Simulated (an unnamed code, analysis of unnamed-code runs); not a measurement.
# InS(100): segregation of V_S

How does the energy of V_S change with depth under the (100) face of InS? Model: a cell of 48 host atoms with 1 S taken out, a symmetric slab with vacuum.

Program: the unnamed code. Level of theory: plane-wave PAW DFT, PBEsol; a slab with vacuum, neutral defects. Results are calculated unless marked as measured.

### 1. Set-up

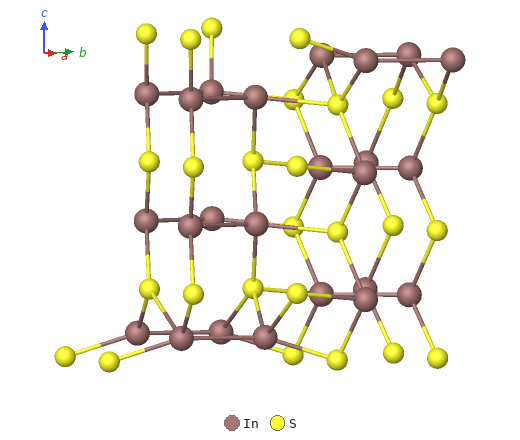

Start, viewed from the side, with the c axis up; indium brown, sulfur yellow. Some periodic images of atoms are drawn too.

The cell holds 47 atoms: 24 In and 23 S. Its edges and angles: a = 9.414 Å, b = 10.651 Å, c = 23.000 Å, α = 90.0°, β = 90.0°, γ = 90.0°. It derives from InS (space group Pnnm), repeated 2×1×1. Vacuum lies along c. Nearest the centre at fractional (0.525, 0.660, 0.719): In12 at 2.38 Å, In34 at 2.48 Å, S23 at 3.44 Å, S46 at 3.69 Å, In10 at 3.77 Å, S22 at 3.83 Å, S44 at 3.97 Å, In9 at 4.02 Å.

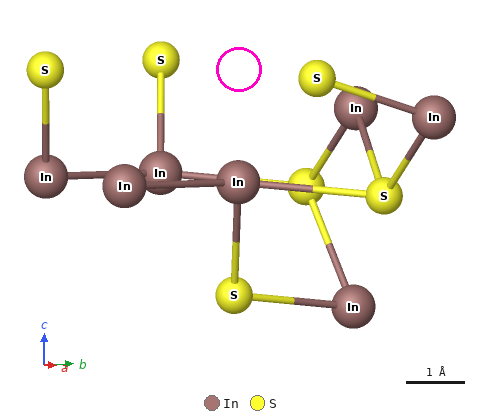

The atoms within 5 Å of the centre. A ring marks the centre wherever it is empty.

Structure file:

```xyz
47
Lattice="9.4139 0.0000 0.0000 0.0000 10.6511 0.0000 0.0000 0.0000 23.0000" Properties=species:S:1:pos:R:3
In    2.4503    3.9440    7.1731
In    2.2661    6.7074    7.1732
In    0.6276    1.2361    8.3786
In    4.0827    9.4171    8.3798
In    2.9985    4.0631   10.6778
In    1.7138    6.5878   10.6764
In    0.6437    1.2617   12.3149
In    4.0679    9.3889   12.3164
In    2.9747    4.0880   14.6167
In    1.7305    6.5609   14.6128
In    0.0922    1.3810   15.8175
In    4.6175    9.2688   15.8185
S     2.1218    1.7009    6.4569
S     2.5912    8.9510    6.4560
S     4.5894    3.6810    8.6210
S     0.1261    6.9696    8.6192
S     2.2448    1.6502   10.4229
S     2.4672    9.0010   10.4237
S     4.5962    3.6756   12.5729
S     0.1127    6.9750   12.5687
S     2.2322    1.6417   14.3717
S     2.4779    9.0065   14.3724
S     4.4633    3.6220   16.5425
S     0.2399    7.0267   16.5375
In    7.1534    3.9438    7.1746
In    6.9738    6.7079    7.1716
In    5.3358    1.2344    8.3817
In    8.7940    9.4158    8.3778
In    7.7040    4.0628   10.6753
In    6.4209    6.5883   10.6736
In    5.3509    1.2636   12.3191
In    8.7734    9.3880   12.3155
In    7.6912    4.0920   14.6116
In    6.4349    6.5591   14.6109
In    4.7984    1.3816   15.8216
In    9.3232    9.2686   15.8187
S     6.8275    1.7000    6.4581
S     7.3043    8.9498    6.4527
S     9.2939    3.6816    8.6194
S     4.8327    6.9712    8.6163
S     6.9521    1.6489   10.4263
S     7.1744    9.0013   10.4214
S     9.3055    3.6756   12.5674
S     4.8201    6.9750   12.5666
S     6.9395    1.6465   14.3768
S     7.1840    9.0055   14.3723
S     9.1860    3.6262   16.5328
```

The cell's shortest repeat is 9.4 Å.

### 2. The clean slab

The slab is cut stoichiometric, symmetric and without a dipole, at the in-plane lattice of the database's bulk structure, and all its atoms relax. Miller indices refer to pymatgen's conventional standard cell, whose axes can be ordered otherwise than in the space-group symbol.

slab/input.yaml reads:

```yaml
crystal:
  lattice:
    - [4.706971, 0.0, 0.0]
    - [0.0, 10.651148, 0.0]
    - [0.0, 0.0, 23.0]
  atoms:
    - { symbol: In, position: [0.6257491, 0.3806566, 0.285058] }
    - { symbol: In, position: [0.3742509, 0.6193434, 0.285058] }
    - { symbol: In, position: [0.1257491, 0.1193434, 0.3710348] }
    - { symbol: In, position: [0.8742509, 0.8806566, 0.3710348] }
    - { symbol: In, position: [0.6257491, 0.3806566, 0.4570116] }
    - { symbol: In, position: [0.3742509, 0.6193434, 0.4570116] }
    - { symbol: In, position: [0.1257491, 0.1193434, 0.5429884] }
    - { symbol: In, position: [0.8742509, 0.8806566, 0.5429884] }
    - { symbol: In, position: [0.6257491, 0.3806566, 0.6289652] }
    - { symbol: In, position: [0.3742509, 0.6193434, 0.6289652] }
    - { symbol: In, position: [0.1257491, 0.1193434, 0.714942] }
    - { symbol: In, position: [0.8742509, 0.8806566, 0.714942] }
    - { symbol: S, position: [0.4612906, 0.1549786, 0.285058] }
    - { symbol: S, position: [0.5387094, 0.8450214, 0.285058] }
    - { symbol: S, position: [0.9612906, 0.3450214, 0.3710348] }
    - { symbol: S, position: [0.0387094, 0.6549786, 0.3710348] }
    - { symbol: S, position: [0.4612906, 0.1549786, 0.4570116] }
    - { symbol: S, position: [0.5387094, 0.8450214, 0.4570116] }
    - { symbol: S, position: [0.9612906, 0.3450214, 0.5429884] }
    - { symbol: S, position: [0.0387094, 0.6549786, 0.5429884] }
    - { symbol: S, position: [0.4612906, 0.1549786, 0.6289652] }
    - { symbol: S, position: [0.5387094, 0.8450214, 0.6289652] }
    - { symbol: S, position: [0.9612906, 0.3450214, 0.714942] }
    - { symbol: S, position: [0.0387094, 0.6549786, 0.714942] }
basis:
  ecutwfc: 420
  xc_grid: 2
hamiltonian:
  xc: pbesol
  pseudopotentials: { kind: paw, paw: { folder: soft_1 }, xc_functional: pbe }
kpoints:
  mp_grid: { grid: [2, 1, 1] }
scf:
  occupations: { method: fermi_dirac, width: 0.01 }
  max_iter: 100
relax:
  f_tol: 0.01
  max_steps: 100
  random_displacement: { amplitude: 0.03, seed: 8880 }
output:
  forces: true
  eigenvalues: true
```

Command:

```sh
$ dft run input.yaml --threads 32 --pin off --max-ram 84787MiB --backend cuda --events-out ev --progress --plain --runs-dir out --max-vram 78GiB
```

Numbers of over 12 decimals in the logs are rounded to 6 here.

What it wrote:

```text
[...]
Engine: dft, aarch64-unknown-linux-gnu
[...]
Pseudopotential: In, paw, valence charge 13, recommended cutoff 420 eV (normal), soft_1/In.paw
Pseudopotential: S, paw, valence charge 6, recommended cutoff 420 eV (normal), soft_1/S.paw
Functional definition: PBEsol
[...]
Crystal: 24 atoms, lattice volume = 1153.097 Å³
Basis set: ecut = 420 eV, 22513 PW (Γ), exchange–correlation on 64×144×320 points (8 copies of the dense FFT grid, shifted against one another)
Bands: 138, of which v1, the nominal top of the filled ones, is band 114 counted from 1 (113 counted from 0)
[...]
k-points: 2
[...]
Functional: x = pbesol(κ = 0.804, μ = 0.123457), c = pbesol(β = 0.046)
[...]
preconditioner: auto → Resta (q_TF=auto, 2.082 Å⁻¹)  ε∞=2.6  [insulator: Δε(μ)=1.252 eV  Ē_g=12.993 eV  σ=0.010 eV  W_gap=1.00  n_scr=182 (ndim 8)  ℏωp=16.5 eV  f_vac=0.442  D(μ)=0.00/eV (n_scr^D=0)   [...]
SCF iter   2: F=—  HF=-76933.562496 eV  |F-HF|=—  |Δ(HF+E_count)|=   4.53e-2  Δρ=2.19e-3  dr2=5.28e-2  ethr=9.88e-5  ⟨swp⟩=3.0  Hψ=488  notcnv=0  defer=37
[...]
SCF iter   6: F=-76933.553162 eV  HF=-76933.553164 eV  |F-HF|=1.70e-6  |Δ(HF+E_count)|=   2.91e-6  Δρ=3.96e-5  dr2=2.68e-5  ethr=4.39e-8  ⟨swp⟩=14.0  Hψ=1552  notcnv=0
SCF 2 converged in 6 iterations: F = -76933.553162 eV  dr2 = 2.68e-5
[...]
SCF 7 converged in 6 iterations: F = -76934.682205 eV  dr2 = 5.97e-8
[...]
relax step   7: F+E_penalty+E_count = -76934.68220503 eV  Δ(F+E_penalty+E_count) = -6.040e-4 eV  max|allowed force component| = 4.830e-3 eV/Å  Δτ_max = 0.0098 Å  (6 SCF iters, accepted)
SCF converged after 6 iterations
[...]
--- Relaxed structure (7 steps of the walk, 7 accepted, 0 SCFs on fresh bases) ---
[...]
```

Wall time 4 s (1 × NVIDIA GB200 with 32 threads of Arm Neoverse V2, shared host); peak memory 1.1 GiB.

Relaxation path:

| step | energy less that of the first step (eV) | largest force component (eV/Å) |
| --- | --- | --- |
| 1 | 0.0000 | 1.6800 |
| 2 | -1.2619 | 0.6219 |
| 3 | -1.9033 | 0.4008 |
| 4 | -2.2520 | 0.2273 |
| 5 | -2.3816 | 0.0654 |
| 6 | -2.3903 | 0.0243 |
| 7 | -2.3909 | 0.0048 |

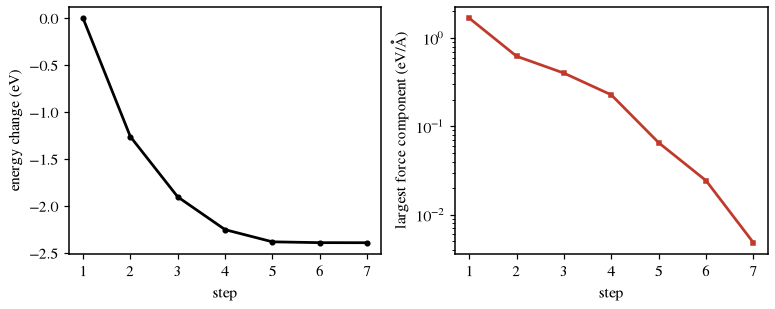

Energy and largest force along the relaxation.

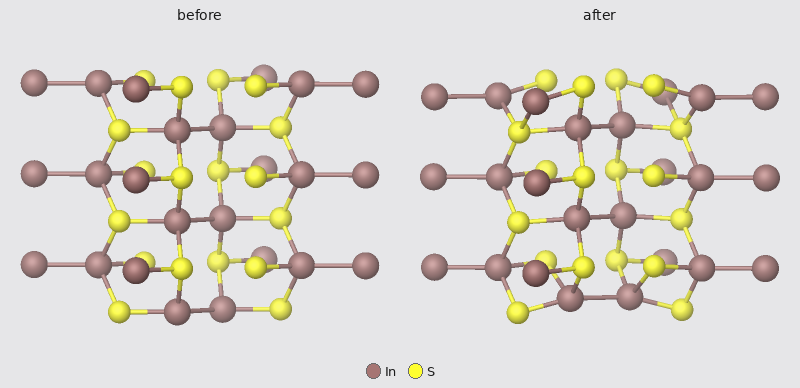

The structure before and after the relaxation, drawn at the same scale.

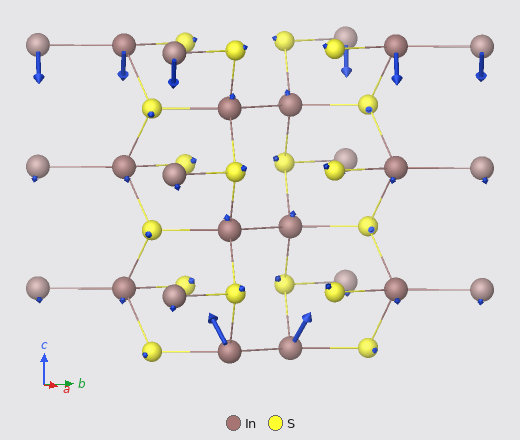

Displacements in the relaxation from the typed sites, exaggerated, the mean shift taken out; the longest in the cell stands for 0.75 Å. Some periodic images of atoms are drawn too.

The atoms that moved most (Å, from the sites as typed, ahead of the random displacement, the mean shift of all atoms taken out):

| atom | dx | dy | dz | length |
| --- | --- | --- | --- | --- |
| In2 | 0.467 | 0.156 | 0.568 | 0.752 |
| In11 | -0.467 | 0.156 | -0.569 | 0.752 |
| In12 | 0.467 | -0.156 | -0.568 | 0.752 |
| In1 | -0.467 | -0.156 | 0.568 | 0.752 |
| In5 | 0.009 | -0.031 | 0.126 | 0.130 |
| In8 | -0.010 | -0.031 | -0.126 | 0.130 |
| In6 | -0.010 | 0.030 | 0.125 | 0.129 |
| In7 | 0.009 | 0.030 | -0.125 | 0.129 |

Final coordinates:

```
In S
1.0
     4.70697    0.00000    0.00000
     0.00000   10.65115    0.00000
     0.00000    0.00000   23.00000
In S
12 12
Direct
  0.52703 0.36602 0.30960
  0.47399 0.63396 0.30961
  0.13056 0.11723 0.36592
  0.87045 0.88275 0.36593
  0.62821 0.37778 0.46232
  0.37272 0.62219 0.46230
  0.12824 0.12217 0.53738
  0.87272 0.87777 0.53736
  0.63062 0.38274 0.63374
  0.37048 0.61723 0.63375
  0.02704 0.13395 0.69006
  0.97397 0.86602 0.69006
  0.46880 0.14773 0.28377
  0.53222 0.85225 0.28377
  0.98190 0.34914 0.37356
  0.01908 0.65083 0.37355
  0.47937 0.14848 0.45499
  0.52157 0.85148 0.45497
  0.97945 0.35148 0.54469
  0.02159 0.64848 0.54469
  0.48191 0.15083 0.62612
  0.51905 0.84914 0.62611
  0.96874 0.35223 0.71592
  0.03211 0.64772 0.71588
```

With the common shift taken out, atoms move by up to 0.75 Å from the bulk-cut sites, and by up to 0.57 Å along the normal.

On a dense mesh the slab's energy differs by 59 meV an atom, so the supercells take one more k-point along each vector.

### 3. Does the supercell reconstruct?

The clean supercell is relaxed from displaced atoms, since a reconstruction that only the larger cell allows would otherwise be counted to the defect.

pristine.relax/input.yaml reads:

```yaml
crystal:
  lattice:
    - [9.413942, 0.0, 0.0]
    - [0.0, 10.651148, 0.0]
    - [0.0, 0.0, 23.0]
  atoms:
    - { symbol: In, position: [0.26351453, 0.36602001, 0.30960154] }
    - { symbol: In, position: [0.23699584, 0.63395516, 0.30960785] }
    - { symbol: In, position: [0.06527993, 0.11723392, 0.36592423] }
    - { symbol: In, position: [0.43522274, 0.88274905, 0.3659316] }
[... 38 atom lines left out ...]
    - { symbol: S, position: [0.98972637, 0.35147863, 0.54469257] }
    - { symbol: S, position: [0.51079675, 0.6484842, 0.54468708] }
    - { symbol: S, position: [0.74095404, 0.15083163, 0.62611755] }
    - { symbol: S, position: [0.75952746, 0.84913857, 0.62611317] }
    - { symbol: S, position: [0.98436793, 0.35222525, 0.71591663] }
    - { symbol: S, position: [0.51605633, 0.64771709, 0.71588363] }
basis:
  ecutwfc: 420
  xc_grid: 2
hamiltonian:
  xc: pbesol
  pseudopotentials: { kind: paw, paw: { folder: soft_1 }, xc_functional: pbe }
kpoints:
  mp_grid: { grid: [2, 2, 1] }
scf:
  occupations: { method: fermi_dirac, width: 0.01 }
  max_iter: 80
output:
  forces: true
relax:
  f_tol: 0.015
  max_steps: 80
  random_displacement: { amplitude: 0.05, seed: 8889 }
```

What it wrote:

```text
[...]
Crystal: 48 atoms, lattice volume = 2306.194 Å³
Basis set: ecut = 420 eV, 45061 PW (Γ), exchange–correlation on 128×144×320 points (8 copies of the dense FFT grid, shifted against one another)
Bands: 276, of which v1, the nominal top of the filled ones, is band 228 counted from 1 (227 counted from 0)
[...]
k-points: 4
[...]
SCF iter   2: F=—  HF=-153866.428572 eV  |F-HF|=—  |Δ(HF+E_count)|=   1.83e-1  Δρ=2.59e-3  dr2=1.21e-1  ethr=1.75e-4  ⟨swp⟩=3.0  Hψ=1326  notcnv=0  defer=166
[...]
SCF iter   7: F=-153866.407426 eV  HF=-153866.407432 eV  |F-HF|=5.87e-6  |Δ(HF+E_count)|=   2.33e-5  Δρ=1.81e-5  dr2=1.43e-5  ethr=9.29e-9  ⟨swp⟩=4.0  Hψ=3812  notcnv=0
SCF 2 converged in 7 iterations: F = -153866.407426 eV  dr2 = 1.43e-5
[...]
SCF 5 converged in 7 iterations: F = -153866.803756 eV  dr2 = 1.81e-8
relax step   5: F+E_penalty+E_count = -153866.80375624 eV  Δ(F+E_penalty+E_count) = -8.495e-4 eV  max|allowed force component| = 3.738e-3 eV/Å  Δτ_max = 0.0128 Å  (7 SCF iters, accepted)
SCF converged after 7 iterations
[...]
--- Relaxed structure (5 steps of the walk, 5 accepted, 0 SCFs on fresh bases) ---
[...]
```

Wall time 5 s (1 × NVIDIA GB200 with 32 threads); peak memory 1.4 GiB; 20 s of CPU time.

Atoms end at most 0.18 Å from the small cell's positions, with the small cell's period kept: the change of k-points moves them, and the defects are built on these positions.

(Continued in part 2 of 2.)

[Logs are printed without paths, hosts, clocks, repeated set-up lines and the standing remarks that a program may print on its own settings, such as how far it seeks lower states.]

[Hosts, paths, dates, database ids (printed as entryN), source tags and the programs' standing remarks are cut or masked in the printed files.]

[Maps of the electrostatic potential energy from the unnamed code leave out the sawtooth potential of an applied field or a dipole correction, so their vacuum need not be flat.]
